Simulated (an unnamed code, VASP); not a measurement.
# SnF2: VASP beside the unnamed code

Aim: how closely do two programs agree when they are given the same cell, functional and k mesh?

Main program and level: unnamed code; plane waves, with VASP 6.6.1 beside it; single point at LDA.

**1. The structure**

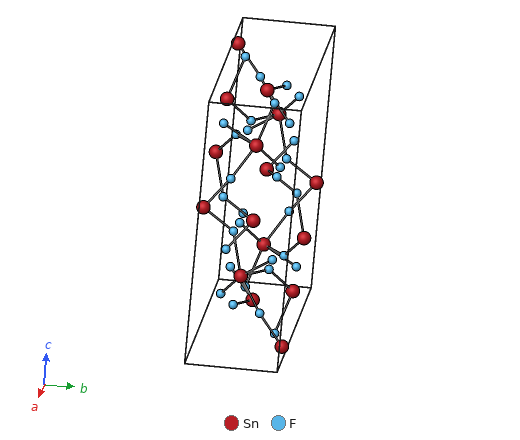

The cell as given, slightly off an axis (tin red, fluorine blue). This picture shows the conventional cell, with its axes.

**2. VASP: single point, LDA**

With cell and atoms fixed, the geometry can't cause a difference; cores, projectors, grids and the points listed under the comparison can.

Lines of VASP's logs that name or quote its potential files are left out.

INCAR

```
SYSTEM = SnF2
PREC = Accurate
ENCUT = 520
EDIFF = 1E-07
NELM = 100
ISMEAR = 0
SIGMA = 0.01
LREAL = Auto
ALGO = Fast
GGA = CA
NBANDS = 138
LORBIT = 11
LWAVE = .FALSE.
LCHARG = .FALSE.
KPAR = 4
NCORE = 2
```

POSCAR

```
SnF2
1.0
    6.6766000000     -2.4536500000      0.0000000000
    6.6766000000      2.4536500000      0.0000000000
   -4.5542004588      0.0000000000     13.0120349746
Sn F
8 16
Direct
    0.5995300000      0.6364900000      0.1868300000
    0.3635100000      0.4004700000      0.3131700000
    0.4004700000      0.3635100000      0.8131700000
    0.6364900000      0.5995300000      0.6868300000
    0.8613000000      0.8830400000      0.0570400000
    0.1169600000      0.1387000000      0.4429600000
    0.1387000000      0.1169600000      0.9429600000
    0.8830400000      0.8613000000      0.5570400000
    0.7990500000      0.1418500000      0.4152900000
    0.8581500000      0.2009500000      0.0847100000
    0.2009500000      0.8581500000      0.5847100000
    0.1418500000      0.7990500000      0.9152900000
    0.5173100000      0.8307100000      0.0382800000
    0.1692900000      0.4826900000      0.4617200000
    0.4826900000      0.1692900000      0.9617200000
    0.8307100000      0.5173100000      0.5382800000
    0.5045900000      0.0173300000      0.3080200000
    0.9826700000      0.4954100000      0.1919800000
    0.4954100000      0.9826700000      0.6919800000
    0.0173300000      0.5045900000      0.8080200000
    0.6050000000      0.1628000000      0.1791800000
    0.8372000000      0.3950000000      0.3208200000
    0.3950000000      0.8372000000      0.8208200000
    0.1628000000      0.6050000000      0.6791800000
```

KPOINTS

```
Automatic mesh
0
Gamma
4 4 2
0 0 0
```

Potentials, in the order of the species: Sn_d and F (PBE family, release 64).

On the command line:

```sh
mpirun -np 8 vasp_std
```

Numbers of over 12 decimals in the logs are rounded to 6 here.

Log:

```text
[banner, memory and clock lines left out]
running    8 mpi-ranks, on    1 nodes
 distrk:  each k-point on    2 cores,    4 groups
 distr:  one band on    2 cores,    1 groups

 POSCAR found type information on POSCAR SnF
 POSCAR found :  2 types and      24 ions
|                                                                             |
|               ----> ADVICE to this user running VASP <----                  |
|                                                                             |
|     You enforced a specific xc type in the INCAR file but a different       |
|     [... a line on the potential file left out ...]
|     I HOPE YOU KNOW WHAT YOU ARE DOING!                                     |
|                                                                             |

 LDA part: xc-table for (Slater(with rela. corr.)+CA(PZ))
 , standard interpolation
 POSCAR, INCAR and KPOINTS ok, starting setup
 FFT: planning ... GRIDC
 FFT: planning ... GRID_SOFT
 FFT: planning ... GRID
 WAVECAR not read
 entering main loop
       N       E                     dE             d eps       ncg     rms          rms(c)
DAV:   1     0.402497718988E+04    0.40250E+04   -0.95787E+04  4288   0.228E+03
DAV:   2     0.828245350194E+03   -0.31967E+04   -0.30297E+04  4152   0.730E+02
DAV:   3    -0.330813809268E+02   -0.86133E+03   -0.81190E+03  4164   0.301E+02
DAV:   4    -0.134141846528E+03   -0.10106E+03   -0.98545E+02  4350   0.107E+02
DAV:   5    -0.138148106437E+03   -0.40063E+01   -0.39622E+01  4256   0.227E+01    0.184E+01
RMM:   6    -0.127768951272E+03    0.10379E+02   -0.32023E+01  5007   0.157E+01    0.652E+00
RMM:   7    -0.127725400512E+03    0.43551E-01   -0.40801E+00  5369   0.612E+00    0.462E+00
RMM:   8    -0.127565906025E+03    0.15949E+00   -0.12125E+00  5198   0.380E+00    0.109E+00
RMM:   9    -0.127576770762E+03   -0.10865E-01   -0.52096E-01  6385   0.176E+00    0.529E-01
RMM:  10    -0.127577401220E+03   -0.63046E-03   -0.36954E-02  5892   0.609E-01    0.432E-01
RMM:  11    -0.127577569834E+03   -0.16861E-03   -0.16919E-02  5260   0.441E-01    0.193E-01
RMM:  12    -0.127577250901E+03    0.31893E-03   -0.45304E-03  5911   0.218E-01    0.568E-02
RMM:  13    -0.127577314196E+03   -0.63294E-04   -0.76906E-04  6214   0.836E-02    0.342E-02
RMM:  14    -0.127577324425E+03   -0.10229E-04   -0.13318E-04  5805   0.443E-02    0.184E-02
RMM:  15    -0.127577326091E+03   -0.16667E-05   -0.29127E-05  5779   0.185E-02    0.929E-03
RMM:  16    -0.127577325040E+03    0.10511E-05   -0.10400E-05  5622   0.109E-02    0.267E-03
WARNING in EDDRMM: call to ZHEGV failed, returncode =   8  4    126
RMM:  17    -0.127577325288E+03   -0.24766E-06   -0.29966E-06  6303   0.540E-03    0.252E-03
 num prob  num prob  num prob  num prob  num prob WARNING in EDDRMM: call to ZHEGV failed, returncode =   8  4    130
RMM:  18    -0.127577325230E+03    0.57549E-07   -0.41449E-07  4553   0.255E-03
   1 F= -.12757733E+03 E0= -.12757733E+03  d E =-.351723E-17
```

OUTCAR, selected parts (step 2):

```text
ion  position               nearest neighbor table
   1  0.600  0.636  0.187-  18 2.05  22 2.20  10 2.28  17 2.39  13 2.49
   2  0.364  0.400  0.313-  17 2.05  21 2.20   9 2.28  18 2.39  14 2.49
   3  0.400  0.364  0.813-  20 2.05  24 2.20  12 2.28  19 2.39  15 2.49
   4  0.636  0.600  0.687-  19 2.05  23 2.20  11 2.28  20 2.39  16 2.49
   5  0.861  0.883  0.057-  15 2.06  21 2.10  10 2.16  13 2.67
   6  0.117  0.139  0.443-  16 2.06  22 2.10   9 2.16  14 2.67
   7  0.139  0.117  0.943-  13 2.06  23 2.10  12 2.16  15 2.67
   8  0.883  0.861  0.557-  14 2.06  24 2.10  11 2.16  16 2.67
   9  0.799  0.142  0.415-   6 2.16   2 2.28
  10  0.858  0.201  0.085-   5 2.16   1 2.28
  11  0.201  0.858  0.585-   8 2.16   4 2.28
  12  0.142  0.799  0.915-   7 2.16   3 2.28
  13  0.517  0.831  0.038-   7 2.06   1 2.49   5 2.67
  14  0.169  0.483  0.462-   8 2.06   2 2.49   6 2.67
  15  0.483  0.169  0.962-   5 2.06   3 2.49   7 2.67
  16  0.831  0.517  0.538-   6 2.06   4 2.49   8 2.67
  17  0.505  0.017  0.308-   2 2.05   1 2.39
  18  0.983  0.495  0.192-   1 2.05   2 2.39
  19  0.495  0.983  0.692-   4 2.05   3 2.39
  20  0.017  0.505  0.808-   3 2.05   4 2.39
  21  0.605  0.163  0.179-   5 2.10   2 2.20
  22  0.837  0.395  0.321-   6 2.10   1 2.20
  23  0.395  0.837  0.821-   7 2.10   4 2.20
  24  0.163  0.605  0.679-   8 2.10   3 2.20

  LATTYP: Found a base centered monoclinic cell.
 ALAT       =    13.3532000000
 B/A-ratio  =     0.3674999251
 C/A-ratio  =     1.0324117066
 COS(beta)  =    -0.3303496633

 Subroutine GETGRP returns: Found  4 space group operations
 (whereof  2 operations were pure point group operations)

The static configuration has the point symmetry S_2 .
 The point group associated with its full space group is C_2h.

 Found     14 irreducible k-points:

   k-points           NKPTS =     14   k-points in BZ     NKDIM =     14   number of bands    NBANDS=    138

   dimension x,y,z NGX =    54 NGY =   54 NGZ =  108
   dimension x,y,z NGXF=   108 NGYF=  108 NGZF=  216

   ENCUT  =  520.0 eV  38.22 Ry    6.18 a.u.  13.23 13.23 25.63*2*pi/ulx,y,z

   NELECT =     224.0000    total number of electrons

 k-points in reciprocal lattice and weights: Automatic mesh
   0.00000000  0.00000000  0.00000000       0.031
   0.25000000  0.00000000  0.00000000       0.125
   0.50000000  0.00000000  0.00000000       0.062
   0.25000000  0.25000000  0.00000000       0.062
   0.50000000  0.25000000  0.00000000       0.125
  -0.25000000  0.25000000  0.00000000       0.062
   0.50000000  0.50000000  0.00000000       0.031
   0.00000000  0.00000000  0.50000000       0.031
   0.25000000  0.00000000  0.50000000       0.125
[...]
-0.25000000  0.25000000  0.50000000       0.062
   0.50000000  0.50000000  0.50000000       0.031

 average (electrostatic) potential at core
       1-103.0710       2-103.0710       3-103.0710       4-103.0710       5-103.1126
       6-103.1126       7-103.1126       8-103.1126       9 -76.1870      10 -76.1870
      11 -76.1870      12 -76.1870      13 -76.2852      14 -76.2852      15 -76.2852
      16 -76.2852      17 -76.0689      18 -76.0689      19 -76.0689      20 -76.0689
      21 -76.3107      22 -76.3107      23 -76.3107      24 -76.3107

 E-fermi :   2.1831

 k-point     1 :       0.0000    0.0000    0.0000
  band No.  band energies     occupation
    ...
    108       1.3329      2.00000
    109       1.6498      2.00000
    110       1.6695      2.00000
    111       1.7196      2.00000
    112       1.8360      2.00000
    113       5.2433      0.00000
    114       5.9697      0.00000
    115       6.0443      0.00000
    116       6.0956      0.00000
    117       6.1112      0.00000
    ...

 k-point     2 :       0.2500    0.0000    0.0000
  band No.  band energies     occupation
    ...
    108       1.2728      2.00000
    109       1.5641      2.00000
    110       1.5969      2.00000
    111       1.7111      2.00000
    112       1.8249      2.00000
    113       5.3299      0.00000
    114       5.9561      0.00000
    115       6.0059      0.00000
    116       6.0772      0.00000
    117       6.2676      0.00000
    ...

 k-point     3 :       0.5000    0.0000    0.0000
  band No.  band energies     occupation
    ...
    108       1.1404      2.00000
    109       1.2051      2.00000
    110       1.3674      2.00000
    111       1.5967      2.00000
    112       1.6752      2.00000
    113       5.4513      0.00000
    114       5.4598      0.00000
    115       5.7940      0.00000
    116       6.1328      0.00000
    117       6.2625      0.00000
    ...

  Total       -7.1520216     -4.0532980     -5.3104089      0.0000000      0.0000000      0.3542775
  in kB      -26.8779545    -15.2326664    -19.9570047      0.0000000      0.0000000      1.3314073
  external PRESSURE =     -20.6892085 kB  Pullay stress =       0.0000000 kB

  energy-cutoff  :      520.00
  volume of cell :      426.33
      direct lattice vectors                 reciprocal lattice vectors
     6.676600000 -2.453650000  0.000000000     0.074888416 -0.203778045  0.026210878
     6.676600000  2.453650000  0.000000000     0.074888416  0.203778045  0.026210878
    -4.554200459  0.000000000 13.012034975     0.000000000  0.000000000  0.076851930

 POSITION                                       TOTAL-FORCE (eV/Angst)
 -----------------------------------------------------------------------------------
      7.40155      0.09069      2.43104         0.067990      0.037403     -0.012342
      3.67455      0.09069      4.07498        -0.067990      0.037403      0.012342
      1.39745     -0.09069     10.58100        -0.067990     -0.037403      0.012342
      5.12445     -0.09069      8.93706         0.067990     -0.037403     -0.012342
     11.38649      0.05334      0.74221         0.011550     -0.199350      0.021491
     -0.31039      0.05334      5.76381        -0.011550     -0.199350     -0.021491
     -2.58749     -0.05334     12.26983        -0.011550      0.199350     -0.021491
      9.10939     -0.05334      7.24822         0.011550      0.199350      0.021491
      4.39070     -1.61254      5.40377        -0.055516     -0.003009      0.012715
      6.68540     -1.61254      1.10225         0.055516     -0.003009     -0.012715
      4.40830      1.61254      7.60827         0.055516      0.003009     -0.012715
      2.11360      1.61254     11.90979        -0.055516      0.003009      0.012715
      8.82586      0.76897      0.49810         0.053967     -0.243076      0.249392
      2.25024      0.76897      6.00792        -0.053967     -0.243076     -0.249392
     -0.02686     -0.76897     12.51393        -0.053967      0.243076     -0.249392
      6.54876     -0.76897      7.00412         0.053967      0.243076      0.249392
      2.08187     -1.19557      4.00797        -0.186995     -0.098266     -0.058007
      8.99423     -1.19557      2.49805         0.186995     -0.098266      0.058007
      6.71713      1.19557      9.00407         0.186995      0.098266      0.058007
     -0.19523      1.19557     10.51398        -0.186995      0.098266     -0.058007
      4.31027     -1.08500      2.33150        -0.000079      0.094263      0.113776
      6.76583     -1.08500      4.17452         0.000079      0.094263     -0.113776
      4.48873      1.08500     10.68054         0.000079     -0.094263     -0.113776
      2.03317      1.08500      8.83751        -0.000079     -0.094263      0.113776
 -----------------------------------------------------------------------------------
    total drift:                                0.000000     -0.000000      0.000000

  FREE ENERGIE OF THE ION-ELECTRON SYSTEM (eV)
  ---------------------------------------------------
  free  energy   TOTEN  =      -127.5773252305 eV

  energy  without entropy=     -127.5773252305  energy(sigma->0) =     -127.57732523

 total charge
# of ion       s       p       d       tot
------------------------------------------
    1        1.364   0.570  10.068  12.002
    2        1.364   0.570  10.068  12.002
    3        1.364   0.570  10.068  12.002
    4        1.364   0.570  10.068  12.002
    5        1.355   0.611  10.075  12.041
    6        1.355   0.611  10.075  12.041
    7        1.355   0.611  10.075  12.041
    8        1.355   0.611  10.075  12.041
    9        1.736   4.313   0.000   6.048
   10        1.736   4.313   0.000   6.048
   11        1.736   4.313   0.000   6.048
   12        1.736   4.313   0.000   6.048
   13        1.736   4.314   0.000   6.050
   14        1.736   4.314   0.000   6.050
   15        1.736   4.314   0.000   6.050
   16        1.736   4.314   0.000   6.050
   17        1.735   4.316   0.000   6.051
   18        1.735   4.316   0.000   6.051
   19        1.735   4.316   0.000   6.051
   20        1.735   4.316   0.000   6.051
   21        1.735   4.328   0.000   6.062
   22        1.735   4.328   0.000   6.062
   23        1.735   4.328   0.000   6.062
   24        1.735   4.328   0.000   6.062
--------------------------------------------------
tot         38.642  73.808  80.572 193.022

[... 3 further parts left out ...]
```

The run ends at a pressure of -2.07 GPa, with forces up to 0.35 eV/Å.

[end of part 1 of 2]

[Lines on the potential files, build, host, timing and source positions are cut from VASP's logs without a mark.]

[Logs are printed without paths, hosts, clocks, repeated set-up lines and the standing remarks that a program may print on its own settings, such as how far it seeks lower states.]

[Hosts, paths, dates, database ids (printed as entryN), source tags and the programs' standing remarks are cut or masked in the printed files.]
